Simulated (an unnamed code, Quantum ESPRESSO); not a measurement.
# SrO (Fm-3m): Raman and infrared activity, part 3 of 3

Which lines does SrO (Fm-3m) show in Raman and infrared spectra?

Quantum ESPRESSO 8.0 development, patched; DFT LDA, scalar-relativistic, plane waves, PseudoDojo norm-conserving pseudopotentials.

So far. Step 5 (Zone-centre response): The acoustic modes at Γ come out as far as 1.3 cm⁻¹ from zero, where they should vanish, a small numerical error; the Born charges miss their sum rule by 3.4e-4 e, which is good. Step 6 (Zone-centre analysis): The rule moves no optical mode by more than 0.1 cm⁻¹. The relaxed cell has a = 5.061 Å (conventional setting).

The database entry behind the starting cell differs from later determinations by our own check (about 0.5 % short), so it need not match the best structure at ambient conditions.

### Step 8. Sum rules set otherwise: a sum rule for molecules or wires on a crystal

This rule also removes rotations, which suits molecules and not a crystal; it is tried to see the harm.

dynmat.in

```
 &input
    fildyn='g.dyn',
    asr='zero-dim',
    fileig='dynmat.eig',
    lperm=.true.,
 /
```

On the command line:

```sh
$ dynmat.x -in dynmat.in > dynmat.out
```

The program printed:

```text
[banner, memory and clock lines left out]
Program DYNMAT v.8.0dev

     Reading Dynamical Matrix from file g.dyn
     ...Force constants read
     ...epsilon and Z* read
     ...Raman cross sections read
     Warning: this looks like a crystal, not a molecule in a box: use asr = 'crystal'
     Acoustic Sum Rule: || Z*(ASR) - Z*(orig)|| =    4.125181E-04
     Acoustic Sum Rule: ||dyn(ASR) - dyn(orig)||=    1.359559E-01
     Message from routine dynmat:
     WARNING: the charges keep any dipole. Ignore the strengths of the modes set to zero; with q typed a rigid rotation may get a frequency
     A direction for q was not specified:TO-LO splitting will be absent

     Polarizability (A^3 units)
     multiply by 0.511666 for Clausius-Mossotti correction (not under assume_isolated = 'mt')
         7.384206   -0.000000   -0.000000
        -0.000000    7.384206    0.000000
        -0.000000    0.000000    7.384206

     IR activities are in (D/A)^2/amu units

# mode   [cm-1]    [THz]      IR
    1     -0.00   -0.0000   10.1933
    2     -0.00   -0.0000    2.1431
    3      0.00    0.0000    0.2050
    4      0.00    0.0000    0.4840
    5      0.00    0.0000    7.8828
    6    216.66    6.4954   10.4541

Electronic dielectric permittivity tensor (relative, adimensional)
         3.863205   -0.000000   -0.000000
        -0.000000    3.863205    0.000000
        -0.000000    0.000000    3.863205

 ... with zone-center polar mode contributions
         8.748388   -4.885184   -4.885184
        -4.885184    8.748388    4.885184
        -4.885184    4.885184    8.748388
```

The program raised no error, yet the settings are not those of a careful run.

The fault: a sum rule for molecules or wires on a crystal; 2 optical modes are projected out to zero frequency, as if they were rotations, and the static dielectric tensor is spoilt.

For a crystal the rule has to be 'simple' or 'crystal'.

Zone-centre frequencies as printed; negative means imaginary. Modes:

```csv
mode,frequency (cm⁻¹)
1,0
2,0
3,0
4,0
5,0
6,216.7
```

### Step 9. The LO-TO splitting (1 0 0)

A longitudinal polar mode sets up a macroscopic field that stiffens it; the term hangs on the direction from which q goes to zero.

dynmat.in

```
 &input
    fildyn='g.dyn',
    asr='simple',
    fileig='dynmat.eig',
    q(1)=1.0,
    q(2)=0.0,
    q(3)=0.0,
 /
```

On the command line:

```sh
$ dynmat.x -in dynmat.in > dynmat.out
```

The program printed:

```text
[banner, memory and clock lines left out]
Program DYNMAT v.8.0dev

     Reading Dynamical Matrix from file g.dyn
     ...Force constants read
     ...epsilon and Z* read
     ...Raman cross sections read

     Polarizability (A^3 units)
     multiply by 0.511666 for Clausius-Mossotti correction (not under assume_isolated = 'mt')
         7.384206   -0.000000   -0.000000
        -0.000000    7.384206    0.000000
        -0.000000    0.000000    7.384206

     IR activities are in (D/A)^2/amu units

# mode   [cm-1]    [THz]      IR
    1     -0.00   -0.0000    0.0000
    2      0.00    0.0000    0.0000
    3      0.00    0.0000    0.0000
    4    216.67    6.4957   10.4541
    5    216.67    6.4957   10.4541
    6    474.38   14.2214   10.4541
```

Numbers from this step:

```yaml
highest_mode_moved_by_the_lo_to_term: 474.4 cm⁻¹
```

Zone-centre frequencies as printed; negative means imaginary. Modes:

```csv
mode,frequency (cm⁻¹)
1,0
2,0
3,0
4,216.7
5,216.7
6,474.4
```

The field moves one mode, from 217 to 474 cm⁻¹; the others stay.

### Step 10. The same in the unnamed code

A second program on the same cell, potentials, cutoff and meshes tests the implementation of the phonon response, not its convergence. Its field response is summed in its own way. Its k mesh is centred on Γ.

This step: DFT LDA, scalar-relativistic, plane waves, PseudoDojo norm-conserving pseudopotentials (unnamed code).

input.yaml

```yaml
crystal:
  lattice:
    - [-2.530523794, 0.0, 2.530523794]
    - [0.0, 2.530523794, 2.530523794]
    - [-2.530523794, 2.530523794, 0.0]
  atoms:
    - { symbol: Sr, position: [0.5, 0.5, 0.5] }
    - { symbol: O, position: [0.0, 0.0, 0.0] }
kpoints:
  mp_grid: { grid: [8, 8, 8] }
hamiltonian:
  xc: lda
  pseudopotentials: { kind: nc, accuracy: standard }
scf:
  occupations: { method: fixed }
output:
  eigenvalues: true
basis:
  ecutwfc: 1142.878
phonons:
  method: dfpt
  dielectric: true
  rigid_motions: translations
  raman: true
```

On the command line:

```sh
$ dft run input.yaml --threads 2 --pin off --max-ram 4096MiB --backend cpu --events-out ev --progress --plain --runs-dir out
```

The program printed:

```text
Warning: basis.ecutwfc = 1142.878 eV is below the records' recommended 1142.878222 eV, and the density's cutoff is lower with it unless basis.ecutrho_ratio is high enough to keep the records' density cutoff: compare with a run at a higher cutoff
Engine: dft, x86_64-unknown-linux-gnu
Pseudopotentials: kind: nc
Pseudopotential: Sr, nc, valence charge 10, recommended cutoff 925.187132 eV (normal), Sr.nc.paw (PseudoDojo's, or run here from an input of PseudoDojo's; its table is named by hamiltonian.pseudopotentials.accuracy)
Pseudopotential: O, nc, valence charge 6, recommended cutoff 1142.878222 eV (normal), O.nc.paw (PseudoDojo's, or run here from an input of PseudoDojo's; its table is named by hamiltonian.pseudopotentials.accuracy)
Functional definition: SPW92
  exchange = slater_x
  correlation = pw_c
Crystal: 2 atoms, lattice volume = 32.409 Å³
Basis set: ecut = 1142.878 eV, 2741 PW (Γ), exchange–correlation on 80×80×80 points (8 copies of the dense FFT grid, shifted against one another)
Bands: 12, of which v1, the nominal top of the filled ones, is band 8 counted from 1 (7 counted from 0)
Symmetry: 48 space group operations
k-points: 59 of 512 (irreducible under 8 space group operations, time reversal used)
Non-local potential: Sr, projectors of the file, l = 0: 2, l = 1: 2, l = 2: 2
Non-local potential: O, projectors of the file, l = 0: 2, l = 1: 2, l = 2: 1
Initial density: superposition of atomic densities (chi_scale 0.1, normalization cell, long waves kept (reshape's long-wave potential 0.00 eV rms))
Initial wavefunctions: pseudopotential atomic-orbital guess
Functional: x = slater, c = lda
SCF iter   1: F=—  HF=-1385.873598 eV  |F-HF|=—  |Δ(HF+E_count)|=         —  Δρ=8.52e-2  dr2=1.96e0  ethr=3.10e-3  ⟨swp⟩=5.7  Hψ=4375  notcnv=0  defer=105
preconditioner: auto → none  [insulator: Δε(μ)=2.065 eV  Ē_g=16.050 eV  n_scr=8 (ndim 8)  ℏωp=24.4 eV  f_vac=0.000  ε∞_Penn≈3.3]
SCF iter   2: F=—  HF=-1385.681888 eV  |F-HF|=—  |Δ(HF+E_count)|=   1.92e-1  Δρ=6.60e-2  dr2=1.44e0  ethr=3.10e-3  ⟨swp⟩=3.0  Hψ=1900  notcnv=0  defer=109
SCF iter   3: F=—  HF=-1385.354758 eV  |F-HF|=—  |Δ(HF+E_count)|=   3.27e-1  Δρ=1.50e-2  dr2=5.96e-2  ethr=3.10e-3  ⟨swp⟩=2.6  Hψ=1159  notcnv=0  defer=115
SCF iter   4: F=—  HF=-1385.343713 eV  |F-HF|=—  |Δ(HF+E_count)|=   1.10e-2  Δρ=2.75e-3  dr2=1.45e-3  ethr=3.72e-4  ⟨swp⟩=2.6  Hψ=1269  notcnv=0  defer=114
SCF iter   5: F=—  HF=-1385.343716 eV  |F-HF|=—  |Δ(HF+E_count)|=   3.32e-6  Δρ=4.69e-4  dr2=3.54e-5  ethr=9.07e-6  ⟨swp⟩=2.4  Hψ=1147  notcnv=0  defer=116
SCF iter   6: F=—  HF=-1385.343721 eV  |F-HF|=—  |Δ(HF+E_count)|=   4.75e-6  Δρ=5.85e-5  dr2=5.14e-7  ethr=2.21e-7  ⟨swp⟩=2.2  Hψ=1028  notcnv=0  defer=92
SCF iter   7: F=—  HF=-1385.343722 eV  |F-HF|=—  |Δ(HF+E_count)|=   8.97e-7  Δρ=7.06e-6  dr2=1.35e-8  ethr=3.21e-9  ⟨swp⟩=2.6  Hψ=1122  notcnv=0  defer=41
SCF iter   8: F=-1385.343722 eV  HF=-1385.343722 eV  |F-HF|=1.64e-11  |Δ(HF+E_count)|=   1.76e-9  Δρ=6.60e-7  dr2=4.08e-11  ethr=1.00e-12  ⟨swp⟩=10.5  Hψ=6509  notcnv=0
SCF 1 converged in 8 iterations: F = -1385.343722 eV  dr2 = 4.08e-11
DFPT response loops at Γ: preconditioner auto → none (the input reference at scf.mixing.eps_inf says where Resta's filter doesn't serve); β = 0.50; Broyden in place of MSR1
── the response to a field inside a basis, on 10×10×10 k-points: an SCF that follows is theirs, and a resumed run solves both again ──
Bands: 9, of which v1, the nominal top of the filled ones, is band 8 counted from 1 (7 counted from 0)
k-points: 110 of 1000 (irreducible under 12 space group operations)
Initial density: handed on by an earlier stage of this run
Initial wavefunctions: pseudopotential atomic-orbital guess (no wavefunctions were taken with the density)
Eigensolver: Dense (110 Hₖ)
SCF iter   1: F=—  HF=-1385.342043 eV  |F-HF|=—  |Δ(HF+E_count)|=         —  Δρ=7.18e-5  dr2=1.57e-7  ethr=1.00e-1
preconditioner: auto → none  [insulator: Δε(μ)=3.257 eV  Ē_g=13.807 eV  n_scr=8 (ndim 8)  ℏωp=24.4 eV  f_vac=0.000  ε∞_Penn≈4.1]
SCF iter   2: F=—  HF=-1385.342043 eV  |F-HF|=—  |Δ(HF+E_count)|=   2.36e-7  Δρ=3.63e-5  dr2=5.49e-8  ethr=9.84e-10
SCF iter   3: F=—  HF=-1385.342043 eV  |F-HF|=—  |Δ(HF+E_count)|=   6.87e-8  Δρ=1.88e-5  dr2=4.16e-8  ethr=3.43e-10
SCF iter   4: F=-1385.342043 eV  HF=-1385.342043 eV  |F-HF|=4.55e-13  |Δ(HF+E_count)|=   6.71e-9  Δρ=3.01e-7  dr2=1.27e-11  ethr=2.60e-10
SCF 1 converged in 4 iterations: F = -1385.342043 eV  dr2 = 1.27e-11
DFPT response loops at Γ: mixed as the last ones told, above
DFPT response loops at Γ: mixed as the last ones told, above
SCF converged after 8 iterations
Free energy (F): -1385.343722 eV
Harris-Foulkes:  -1385.343722 eV  (|F-HF|=1.64e-11)
Internal energy: -1385.343722 eV  (E = F + TS)
E sigma→0 (E₀):  -1385.343722 eV
Fermi energy:    8.154567 eV
--- Per-component energies (eV) ---
  E_band       = -51.197040
  E_kinetic    = 553.217284
  E_local      = -811.437439  (includes V_loc(G=0)·N_el)
  E_nonlocal   = 69.953716
  E_hartree    = 217.659978
  E_xc         = -341.660521
  E_vxc        = -298.250508  (∫ρ·V_xc dr)
  E_ewald      = -1073.076740
  E_smearing   = -0.000000  (= −TS)
  E_closure    = 0.000000  (closes the sum)
  Σ components = -1385.343722   (vs F -1385.343722, Δ=0.00e0)
--- Band table (eV; the first three rows and the last of 59) ---
  k-point 0: bands = [... 4 lower, -5.3854, 8.1546, 8.1546, 8.1546, 12.3268, 14.4333, 14.4333, 14.4333]
  k-point 1: bands = [... 4 lower, -5.0330, 7.6768, 7.9414, 7.9414, 13.0495, 14.2555, 14.7573, 14.7573]
  k-point 2: bands = [... 4 lower, -4.5299, 6.8022, 7.4837, 7.4837, 14.2004, 14.6104, 15.6435, 15.6435]
  k-point 58: bands = [... 4 lower, -5.8312, 7.8453, 8.1164, 8.1164, 11.2860, 16.3470, 18.6931, 18.7444]
--- Phonons (Γ-DFPT): 2 representative perturbations + reference, on 59 of 512 k-points (Σ response iterations 6) ---
  k mesh reduced under 8 symmetry operations, with k and −k counted as one. Each operation leaves every solved perturbation unchanged. A smaller set is not considered because the run solves the response to a homogeneous field
  ASR residual: 9.758e-4 → 0.000e0 eV/Å²; symmetrization residual: 9.946e-7 eV/Å²
  ASR residual per site (eV/Å²): 9.76e-4 5.41e-5
  Γ frequencies (cm⁻¹): 0.00 0.00 0.00 216.67 216.67 216.67
  ε∞ (high-frequency dielectric tensor):
        3.861171    -0.000000     0.000000
       -0.000000     3.861171    -0.000000
        0.000000    -0.000000     3.861171
  ε⁰ (static dielectric tensor: ions relaxed, cell fixed):
       18.509893     0.000000    -0.000000
        0.000000    18.509893    -0.000000
       -0.000000    -0.000000    18.509893
  ε⁰ − ε∞ (ionic part):
       14.648722     0.000000    -0.000000
        0.000000    14.648722    -0.000000
       -0.000000    -0.000000    14.648722
  softest optical mode at Γ: 216.67 cm⁻¹; the repairs (sum rule, projections) moved no ω² at Γ by more than (1.77 cm⁻¹)²
  Born effective charges Z* (e; rows j = field, columns β = displacement):
    site 0:
         2.47535    0.00000   -0.00000
         0.00000    2.47535   -0.00000
         0.00000    0.00000    2.47535
    site 1:
        -2.47535   -0.00000    0.00000
        -0.00000   -2.47535    0.00000
        -0.00000   -0.00000   -2.47535
  Z* charge neutrality: 5.659e-4 e pre-enforcement
  solved inside a basis spanned on kpoints, on 10×10×10 k-points: ε∞ is read to err by 9.0e-3, Z* by 1.1e-2 e (field_mesh: kpoints solves on kpoints); Z* is corrected for what the basis lacks
  Raman tensors (in the event stream and the table raman_tensors.tsv): an entry may err by 4.9e-4 Å², one of the second-order susceptibility by 2.0e-20 pm/V (basis, points and sum rule); their sum over the sites missed zero by 3.838e-21 Å² ahead of its enforcement
  optical modes at Γ without the LO–TO term, one row a degenerate level:
      ω (cm⁻¹)  modes    IR ((D/Å)²/amu)  static Raman (Å⁴/amu)  depolarisation
        216.67      3            31.3474                 0.0000               —
  optical modes at Γ + LO–TO along q̂ = [1.0000, 0.0000, 0.0000]:
      ω (cm⁻¹)  modes    IR ((D/Å)²/amu)  static Raman (Å⁴/amu)  depolarisation
        216.67      2            20.8982                 0.0000               —
        474.39      1            10.4491                 0.0000               —
  optical modes at Γ + LO–TO along q̂ = [0.0000, 1.0000, 0.0000]:
      ω (cm⁻¹)  modes    IR ((D/Å)²/amu)  static Raman (Å⁴/amu)  depolarisation
        216.67      2            20.8982                 0.0000               —
        474.39      1            10.4491                 0.0000               —
  optical modes at Γ + LO–TO along q̂ = [0.0000, 0.0000, 1.0000]:
      ω (cm⁻¹)  modes    IR ((D/Å)²/amu)  static Raman (Å⁴/amu)  depolarisation
        216.67      2            20.8982                 0.0000               —
        474.39      1            10.4491                 0.0000               —
```

It took 1.9 min on 2 threads; peak memory 0.9 GiB; 3.7 min of CPU time.

Read from the output:

| Item | Value |
| --- | --- |
| sum-rule residual before enforcement | 9.76e-4 eV/Å² |
| miss of the charge sum rule | 5.66e-4 e |
| estimated error of the dielectric tensor | 0.008980 |
| estimated error of the Born charges | 0.01082 e |
| mean high-frequency dielectric constant | 3.861 |
| largest Born charge in size (third of the trace) | 2.475 e |
| mean static dielectric constant | 18.51 |

Transverse modes. Infrared lines, with heights relative to the strongest:

```csv
position (cm⁻¹),label,"IR intensity ((D/Å)²/amu), degenerate modes summed, relative"
217,T1u,100
```

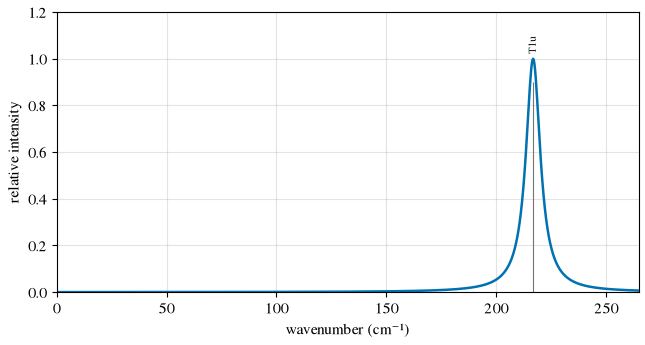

The infrared spectrum, broadened with Lorentzians of width 8 cm⁻¹; bars mark the lines.

### Step 11. Side by side: QE PseudoDojo and the unnamed code, PseudoDojo

Numbers from this step:

| Item | Value |
| --- | --- |
| root-mean-square difference | 0 cm⁻¹ |
| largest difference | 0 cm⁻¹ |

Frequencies side by side, by row:

```csv
q (reciprocal lattice),mode,QE PseudoDojo (cm⁻¹),"unnamed code, PseudoDojo (cm⁻¹)"
0 0 0,1,0,0
0 0 0,2,0,0
0 0 0,3,0,0
0 0 0,4,216.7,216.7
0 0 0,5,216.7,216.7
0 0 0,6,216.7,216.7
```

The two runs side by side. Further quantities:

```csv
quantity,QE PseudoDojo,"unnamed code, PseudoDojo"
mean ε∞,3.863,3.861
"largest Born charge in size (e; the first before, the second after the charge sum rule)",2.476,2.475
summed IR intensity ((D/Å)²/amu),31.36,31.35
```

At the zone centre the largest difference (acoustic modes at Γ apart) is 0.005 % of the highest mode.

### Step 12. Summary of results

- space group after relaxation: Fm-3m
- volume per atom: 16.2 Å³
- gap on the k-mesh: 3.13 eV
- highest optical zone-centre mode (no LO-TO term): 216.7 cm⁻¹
- highest mode moved by the LO-TO term: 474.4 cm⁻¹
- mean high-frequency dielectric constant: 3.86
- largest Born charge in size (third of the trace): 2.48 e
- mean static dielectric constant: 18.5
- imaginary optical modes at the zone centre (no q mesh in this session): none
- largest difference from the unnamed code, PseudoDojo: 0 cm⁻¹

**Reading.** No mode is Raman active in this structure; the strongest infrared line lies at 217 cm⁻¹. At the LDA level the optical modes of SrO (Fm-3m) at the zone centre (no LO-TO term) lie at 217 cm⁻¹. Along the directions run, the highest mode that the macroscopic field moves lies at 474 cm⁻¹. Lattice motion raises the mean dielectric constant from 3.863 to 18.52. The Born charge of O is -2.476 e against a formal charge of -2, somewhat above it. The Lyddane-Sachs-Teller relation holds: (ωLO/ωTO)² is 4.79 and ε₀/ε∞ is 4.79. QE PseudoDojo and the unnamed code, PseudoDojo agree to 0.01 cm⁻¹ (0.005 % of the highest mode compared) on all solved modes but the acoustic ones at Γ, without the LO-TO term. These are harmonic frequencies at zero temperature: anharmonic shifts and linewidths and thermal expansion are left out. The build is a development version in which the Raman tensors of release 7.5 are mended; dynmat.x leaves out the electro-optic term of LO lines.

[Host names and launcher messages were left out of these logs when they were recorded.]

[Logs are printed without paths, hosts, clocks, repeated set-up lines and the standing remarks that a program may print on its own settings, such as how far it seeks lower states.]

[Hosts, paths, dates, database ids (printed as entryN), source tags and the programs' standing remarks are cut or masked in the printed files.]
